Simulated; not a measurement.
# Spin Hall response of LaS

Wanted: a Wannier model of LaS with spin–orbit coupling and its spin Hall conductivity.

Program: an electronic-structure code. Level of theory: PBE, plane waves, spinors with spin–orbit coupling; Wannier interpolation. Results are calculated unless marked as measured.

## Step 1: Set-up

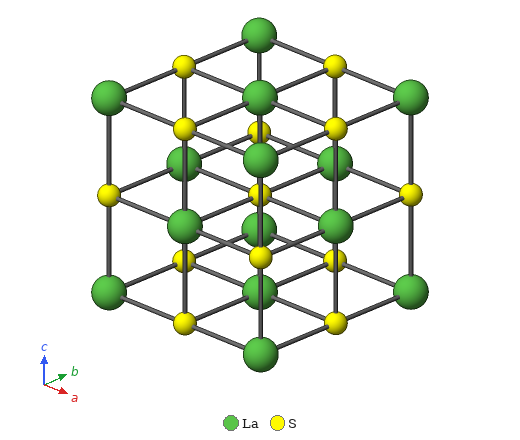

The cell as given, from a free direction (lanthanum green, sulfur yellow). This picture shows the conventional cell, with its axes. Some periodic images of atoms are drawn too.

Structure file:

```cif
data_structure
_symmetry_space_group_name_H-M 'Fm-3m'
_symmetry_Int_Tables_number 225
_cell_length_a 5.8540
_cell_length_b 5.8540
_cell_length_c 5.8540
_cell_angle_alpha 90.000
_cell_angle_beta 90.000
_cell_angle_gamma 90.000
_cell_volume 200.61
loop_
_atom_site_label
_atom_site_type_symbol
_atom_site_symmetry_multiplicity
_atom_site_Wyckoff_symbol
_atom_site_fract_x
_atom_site_fract_y
_atom_site_fract_z
_atom_site_occupancy
La1 La 4 a 0.00000 0.00000 0.00000 1
S1 S 4 b 0.50000 0.00000 0.00000 1
```

The cell is taken from the Crystallography Open Database. 

## Step 2: SCF on spinors

A spin Hall current needs spin–orbit coupling here, so the states are spinors from the start. The run fixes the density and the energy scale for the windows of the Wannier step. A path through the zone is solved too, as a test for the model.

File input.yaml:

```yaml
crystal:
  lattice:
    - [0.0, 2.927, 2.927]
    - [2.927, 0.0, 2.927]
    - [2.927, 2.927, 0.0]
  atoms:
    - { symbol: La, position: [0.0, 0.0, 0.0] }
    - { symbol: S, position: [0.5, 0.5, 0.5] }
kpoints:
  mp_grid: { grid: [6, 6, 6] }
  band_path:
    path:
      - [0.0, 0.0, 0.0]
      - [0.5, 0.0, 0.5]
      - [0.625, 0.25, 0.625]
      - [0.375, 0.375, 0.75]
      - [0.0, 0.0, 0.0]
      - [0.5, 0.5, 0.5]
    npoints: 15
scf:
  occupations: { method: fermi_dirac, width: 0.05 }
  n_extra_bands: 27
  max_iter: 120
hamiltonian:
  xc: pbe
magnetization:
  noncollinear: true
  spin_orbit: true
output:
  write_bands: true
  eigenvalues: true
checkpoint:
  write: ck
```

Started as:

```console
$ dft run input.yaml --threads 2 --pin off --max-ram 5120MiB --backend cpu --events-out ev --progress --plain --runs-dir out
```

Numbers of over 12 decimals in the logs are rounded to 6 here.

Log:

```text
scf.n_extra_bands = 27 over 17 filled bands (N_el = 17.0): the run solves 44 bands
Engine: dft, aarch64-unknown-linux-gnu
Pseudopotentials: kind: paw_fr
Pseudopotential: La, paw_fr, valence charge 11, recommended cutoff 420 eV (normal), La.paw#standard-fr
Pseudopotential: S, paw_fr, valence charge 6, recommended cutoff 420 eV (normal), S.paw#standard-fr
Functional definition: PBE
  parameter kappa = 0.804
  parameter beta = 0.066725
  exchange = pbe_x(kappa = kappa, mu = beta*pi^2/3)
  correlation = pbe_c(beta = beta)
non-collinear run that drives no moment, with spin-orbit: no starting moment large enough to seed its density (crystal.atoms[].spin), no starting occupations that ask for one, no magnetisation constraint and no magnetic field, so the semilocal B_xc is pinned to zero
Crystal: 2 atoms, lattice volume = 50.153 Å³
Basis set: ecut = 420 eV, 941 PW (Γ)
Bands: 44, of which v1, the nominal top of the filled ones, is band 17 counted from 1 (16 counted from 0)
Symmetry: 48 space group operations + 48 with time reversal
Magnetic group: BNS 225.117 (UNI 1619), of the structure as read, at distance tolerance 3.7e-5 Å
k-points: 16 of 216
Projection manifold: j_resolved (fully-relativistic pseudo-atomic orbitals)
Non-local potential: La, projectors of the file, l = 0: 3, l = 1: 4, l = 2: 4, l = 3: 6
Non-local potential: S, projectors of the file, l = 0: 2, l = 1: 4, l = 2: 4
PAW form: soft (Blöchl's): semilocal exchange-correlation on the pseudo side does not see the compensation charge
PAW one-centre angular grid: La, 590 points (default); XC on 64 Gauss nodes
PAW one-centre angular grid: S, 110 points (default); XC on 64 Gauss nodes
Initial density: superposition of atomic densities (chi_scale 0.1, normalization cell, long waves kept (reshape's long-wave potential 0.00 eV rms))
Initial wavefunctions: pseudopotential atomic-orbital guess
Functional: x = pbe(κ = 0.804, μ = 0.219515), c = pbe(β = 0.066725)
SCF iter   1: F=—  HF=-7161.957101 eV  |F-HF|=—  |Δ(HF+E_count)|=         —  Δρ=2.46e-2  dr2=4.67e-1  dr2_m=0.00e0 (ungated)  ethr=3.10e-3  |M|=0.00e0 ∫|m|=0.00e0 μB  |m|>n=0.0e0 m-floor=0.0e0 τ_xc=0.0e0  β_m=0.30  ⟨swp⟩=6.0  Hψ=1649  notcnv=0  defer=24
preconditioner: auto → none  [insulator: Δε(μ)=0.395 eV  Ē_g=13.177 eV  σ=0.050 eV  W_gap=0.59  n_scr=14 (ndim 8)  ℏωp=20.3 eV  f_vac=0.000  D(μ)=1.06/eV (n_scr^D=8)  ε∞_Penn≈3.4]
SCF iter   2: F=—  HF=-7161.847014 eV  |F-HF|=—  |Δ(HF+E_count)|=   1.10e-1  Δρ=1.20e-2  dr2=4.99e-2  dr2_m=0.00e0 (ungated)  ethr=2.75e-3  |M|=0.00e0 ∫|m|=0.00e0 μB  |m|>n=0.0e0 m-floor=0.0e0 τ_xc=0.0e0  β_m=0.33  ⟨swp⟩=2.0  Hψ=534  notcnv=0  defer=174
SCF iter   3: F=—  HF=-7161.845463 eV  |F-HF|=—  |Δ(HF+E_count)|=   1.55e-3  Δρ=7.65e-3  dr2=1.98e-2  dr2_m=0.00e0 (ungated)  ethr=2.93e-4  |M|=0.00e0 ∫|m|=0.00e0 μB  |m|>n=0.0e0 m-floor=0.0e0 τ_xc=0.0e0  β_m=0.60  ⟨swp⟩=2.0  Hψ=381  notcnv=0  defer=174
SCF iter   4: F=—  HF=-7161.846116 eV  |F-HF|=—  |Δ(HF+E_count)|=   6.53e-4  Δρ=3.35e-4  dr2=7.50e-5  dr2_m=0.00e0 (ungated)  ethr=1.17e-4  |M|=0.00e0 ∫|m|=0.00e0 μB  |m|>n=0.0e0 m-floor=0.0e0 τ_xc=0.0e0  β_m=0.57  ⟨swp⟩=2.0  Hψ=383  notcnv=0  defer=174
SCF iter   5: F=—  HF=-7161.846102 eV  |F-HF|=—  |Δ(HF+E_count)|=   1.36e-5  Δρ=1.25e-4  dr2=3.31e-6  dr2_m=0.00e0 (ungated)  ethr=4.41e-7  |M|=0.00e0 ∫|m|=0.00e0 μB  |m|>n=0.0e0 m-floor=0.0e0 τ_xc=0.0e0  β_m=0.66  ⟨swp⟩=2.1  Hψ=448  notcnv=0  defer=174
SCF iter   6: F=—  HF=-7161.846106 eV  |F-HF|=—  |Δ(HF+E_count)|=   4.24e-6  Δρ=3.08e-5  dr2=1.87e-7  dr2_m=0.00e0 (ungated)  ethr=1.95e-8  |M|=0.00e0 ∫|m|=0.00e0 μB  |m|>n=0.0e0 m-floor=0.0e0 τ_xc=0.0e0  β_m=0.83  ⟨swp⟩=2.3  Hψ=369  notcnv=0  defer=174
SCF iter   7: F=-7161.846106 eV  HF=-7161.846106 eV  |F-HF|=1.27e-10  |Δ(HF+E_count)|=   2.73e-7  Δρ=1.82e-6  dr2=9.70e-10  dr2_m=0.00e0 (ungated)  ethr=5.88e-10  |M|=0.00e0 ∫|m|=0.00e0 μB  |m|>n=0.0e0 m-floor=0.0e0 τ_xc=0.0e0  ⟨swp⟩=8.0  Hψ=1486  notcnv=0
SCF 1 converged in 7 iterations: F = -7161.846106 eV  dr2 = 9.70e-10
  greatest PAW one-centre occupation: 0.971 electrons in one spin orbital (limit 2), on the La atom at site 0 (counted from 0), in its partial waves of l = 0
NSCF: frozen V_eff on 76 k-points
SCF converged after 7 iterations
Magnetization: |M| = 0.0000 μB,  M = (+0.0000, +0.0000, +0.0000) μB
Absolute magnetization: 0.0000 μB (∫|m|)
  site 0: m = (+0.0000, +0.0000, +0.0000) μB, |m| = 0.0000 μB  (R = 1.21 Å)
  site 1: m = (+0.0000, +0.0000, +0.0000) μB, |m| = 0.0000 μB  (R = 1.21 Å)
Free energy (F): -7161.846106 eV
Harris-Foulkes:  -7161.846106 eV  (|F-HF|=1.27e-10)
Internal energy: -7161.838176 eV  (E = F + TS)
E sigma→0 (E₀):  -7161.842141 eV
Entropy (-TS):   -0.007931 eV (-3.965 meV/atom)
Fermi energy:    11.865260 eV
--- Per-component energies (eV) ---
  E_band       = -21.210756
  E_kinetic    = 301.275823
  E_local      = -389.510765  (includes V_loc(G=0)·N_el)
  E_nonlocal   = 124.542947
  E_hartree    = 124.572900
  E_xc         = -237.839152
  E_vxc        = -236.925082  (∫ρ·V_xc dr)
  E_paw        = -6022.656301  (= ΣΔE_a)
  E_vpaw       = -69.739054  (= ΣTr[D̂ρ^β])
  E_aug_tail   = 0.000002  (compensation charges beyond the density's cutoff)
  E_ewald      = -1062.223630
  E_smearing   = -0.007931  (= −TS)
  E_closure    = 0.000000  (closes the sum)
  Σ components = -7161.846106   (vs F -7161.846106, Δ=0.00e0)
--- Band table (eV; the first three rows and the last of 16) ---
  k-point 0: bands = [... 13 lower, 8.5264, 8.5264, 8.5264, 11.9183, 11.9183, 11.9183, 11.9183, 12.0082, ... 23 higher]
  k-point 1: bands = [... 13 lower, 7.9579, 8.0209, 8.0209, 11.8834, 11.8834, 12.2963, 12.2963, 12.3441, ... 23 higher]
  k-point 2: bands = [... 13 lower, 7.2616, 7.2981, 7.2981, 12.3107, 12.3107, 12.9804, 12.9804, 13.0160, ... 23 higher]
  k-point 15: bands = [... 13 lower, 7.9265, 8.1522, 8.1522, 11.1707, 11.1707, 12.9955, 12.9955, 13.3666, ... 23 higher]
```

The job ended after 11 s (2 threads of Arm Neoverse V2, shared host; peak memory 0.47 GiB).

In the SCF lines HF is the Harris–Foulkes energy and dr2 the Hartree energy of the density residual, in eV; the loop may stop once dr2 is under the threshold and the program's other checks hold. Hψ counts applications of the Hamiltonian.

This step gave:

| Quantity | Value |
| --- | --- |
| Fermi energy | 11.87 eV |

The electronic bands at the labelled points (eV, zero at the Fermi level; # counts the bands kept):

```csv
point,#7,#8,#9,#10,#11,#12,#14,#15
Γ,0.05,0.05,0.05,0.05,0.14,0.14,1.06,1.06
X,-1.98,-1.98,1.48,1.48,1.50,1.50,1.74,1.75
U,-0.61,-0.61,1.30,1.30,1.41,1.41,1.64,1.73
K,-0.61,-0.61,1.30,1.30,1.41,1.41,1.64,1.73
Γ,0.05,0.05,0.05,0.05,0.14,0.14,1.06,1.06
L,0.98,0.98,1.32,1.32,1.36,1.36,1.72,1.75
```

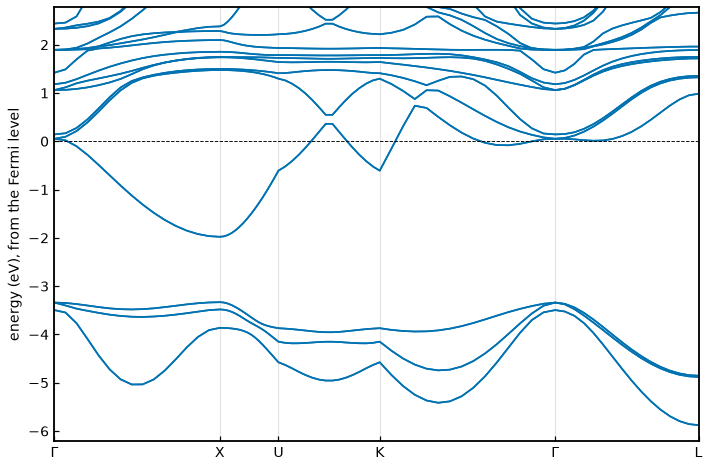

Electronic bands along the path.

The run, held to time reversal, converged; its Fermi energy lies at 11.87 eV on this program's zero.

## Step 3: The Wannier set

The dense sums are done on a tight-binding model made from this coarse mesh. The frozen window covers the Fermi energy, where the model has to be best; the outer window reaches high to give the trial orbitals states to project on.

Trial orbitals: La 6s, La 5d, La 4f, S 3s and S 3p (34 spinor functions). The windows are counted from the Fermi energy of the run before: outer to 12.7 eV above it, frozen to 2.1 eV.

input.yaml, the sections that differ from step 2:

```yaml
kpoints:
  mp_grid: { grid: [6, 6, 6] }
checkpoint:
  read: ck
output:
  wannier:
    kmesh: [4, 4, 4]
    projections:
      - { species: La, l: s, shell: 6 }
      - { species: La, l: d, shell: 5 }
      - { species: La, l: f, shell: 4 }
      - { species: S, l: s, shell: 3 }
      - { species: S, l: p, shell: 3 }
    seedname: w
    disentanglement:
      window: [-2.32, 24.59]
      frozen_window: [-2.32, 13.95]
      conv_tol: 1.0e-07
      mix: 0.5
    minimise: true
    conv_tol: 1.0e-05
    max_iter: 1500
    write_tb: true
# crystal, scf, hamiltonian, magnetization: as in step 2
```

Log:

```text
La: projections on atomic orbitals take those of the free atom [Kr 4d10] 4f0 5s2 5p6 5d1 6s2, of charge +0.00 (hamiltonian.pseudopotentials.projection_atoms); the dataset's partial waves leave at most 8.5e-6 of an orbital's norm unspanned inside its sphere
[...]
Crystal: 2 atoms, lattice volume = 50.153 Å³
Basis set: ecut = 420 eV, 941 PW (Γ)
Bands: 44, of which v1, the nominal top of the filled ones, is band 17 counted from 1 (16 counted from 0)
Symmetry: 48 space group operations + 48 with time reversal
[...]
k-points: 16 of 216
Projection manifold: j_resolved (fully-relativistic pseudo-atomic orbitals)
[...]
Stability of the state it starts from, as read at its close in the noncollinear treatment: not read negative (Ritz values of 1 − χ₀K, real part plus size of imaginary part, from 0.94 to 1.0, by its mixing steps under the symmetry group of the SCF that read it)
[...]
iter 1 solved again at ethr=1.27e-6 eV; its pass at ethr=3.10e-3 eV (dr2=2.16e-4 eV) is discarded
SCF iter   1: F=—  HF=-7161.846107 eV  |F-HF|=—  |Δ(HF+E_count)|=         —  Δρ=1.78e-6  dr2=8.89e-10  dr2_m=0.00e0 (ungated)  ethr=1.27e-6  |M|=0.00e0 ∫|m|=0.00e0 μB  |m|>n=0.0e0 m-floor=0.0e0 τ_xc=0.0e0  β_m=0.30  ⟨swp⟩=3.1  Hψ=2563  notcnv=0
eigensolver tolerance schedule: the retry pair's looser diagonalisation over-reported the residual by 242631.60 of it (diagonalisation noise at an unbounded share of the residual, at the tolerance the schedule requests for it); recorded, not acted on — ethr = c·dr2/N_el stays at c = 1.0e-1
[...]
SCF iter   2: F=—  HF=-7161.846106 eV  |F-HF|=—  |Δ(HF+E_count)|=   7.45e-7  Δρ=1.13e-6  dr2=2.34e-10  dr2_m=0.00e0 (ungated)  ethr=5.23e-12  |M|=0.00e0 ∫|m|=0.00e0 μB  |m|>n=0.0e0 m-floor=0.0e0 τ_xc=0.0e0  β_m=0.45  ⟨swp⟩=7.1  Hψ=1217  notcnv=0
SCF iter   3: F=-7161.846106 eV  HF=-7161.846106 eV  |F-HF|=1.55e-11  |Δ(HF+E_count)|=  1.80e-10  Δρ=3.98e-7  dr2=3.90e-11  dr2_m=0.00e0 (ungated)  ethr=1.38e-12  |M|=0.00e0 ∫|m|=0.00e0 μB  |m|>n=0.0e0 m-floor=0.0e0 τ_xc=0.0e0  ⟨swp⟩=1.0  Hψ=904  notcnv=0
SCF 1 converged in 3 iterations: F = -7161.846106 eV  dr2 = 3.90e-11
[...]
NSCF: frozen V_eff on 11 k-points
the Wannier pass solved 11 of the 64 points of its mesh, and has the states at the others by symmetry: states obtained by the crystal's operations at points that were solved too leave a residual of 2.84e-13 eV (read by the count's bands and the next), within 6.67e-6 eV
[...]
SCF converged after 3 iterations
Magnetization: |M| = 0.0000 μB,  M = (+0.0000, +0.0000, +0.0000) μB
Absolute magnetization: 0.0000 μB (∫|m|)
  site 0: m = (+0.0000, +0.0000, +0.0000) μB, |m| = 0.0000 μB  (R = 1.21 Å)
  site 1: m = (+0.0000, +0.0000, +0.0000) μB, |m| = 0.0000 μB  (R = 1.21 Å)
Free energy (F): -7161.846106 eV
[...]
Internal energy: -7161.838176 eV  (E = F + TS)
E sigma→0 (E₀):  -7161.842141 eV
Entropy (-TS):   -0.007931 eV (-3.965 meV/atom)
Fermi energy:    11.865271 eV
[...]
--- Band table (eV; the first three rows and the last of 16) ---
  k-point 0: bands = [... 13 lower, 8.5264, 8.5264, 8.5264, 11.9184, 11.9184, 11.9184, 11.9184, 12.0082, ... 23 higher]
  k-point 1: bands = [... 13 lower, 7.9579, 8.0209, 8.0209, 11.8834, 11.8834, 12.2963, 12.2963, 12.3441, ... 23 higher]
  k-point 2: bands = [... 13 lower, 7.2616, 7.2980, 7.2980, 12.3108, 12.3108, 12.9804, 12.9804, 13.0160, ... 23 higher]
  k-point 15: bands = [... 13 lower, 7.9265, 8.1522, 8.1522, 11.1707, 11.1707, 12.9955, 12.9955, 13.3666, ... 23 higher]
Wannier search: line search 1 of at most 1500: gauge-dependent spread (as the search counts it) 12.2938564 Å², largest recent change 3.2e0 Å² and fall left 5.1e-2 Å² against conv_tol 1.0e-5 Å², 0 stops escaped
WARN: <dir> 430 periodic images of 412 elements of H(R) lie 4.88e-4 to 1.95e-3 Å beyond their element's nearest image, near the 9.77e-4 Å window within which an element is shared among its images; whether they share it moves the interpolated H(k) by 6.4e-2 eV (Frobenius norm, root mean square over the Brillouin zone); at the model's own mesh points H(k) does not change
```

Run time: 17 s. Hardware: 2 threads; peak memory 0.54 GiB; 31 s of CPU time.

Read from the output:

- gauge-invariant spread: 40.79 Å²
- total spread: 48.51 Å²
- line searches of the spread: 50
- subspace iterations: 22
- mean miss of frozen states between mesh points: 0.003045 eV

## Step 4: Results

- Hall conductivities: none obtained

In words: No Hall value is taken from this chain: it ended before the sums over the zone.

[Logs and program files are shortened in this print: banners, set-up blocks, solver, clock and traceback lines can be left out without a mark of their own.]

[Logs are printed without paths, hosts, clocks, repeated set-up lines and the standing remarks that a program may print on its own settings, such as how far it seeks lower states.]

[Hosts, paths, dates, database ids (printed as entryN), source tags and the programs' standing remarks are cut or masked in the printed files.]

[Where a cell is said to come from a database of computed structures, the database is the Materials Project.]

[Lattice constants of own cells that a recipe calls measured were typed without a cited source.]
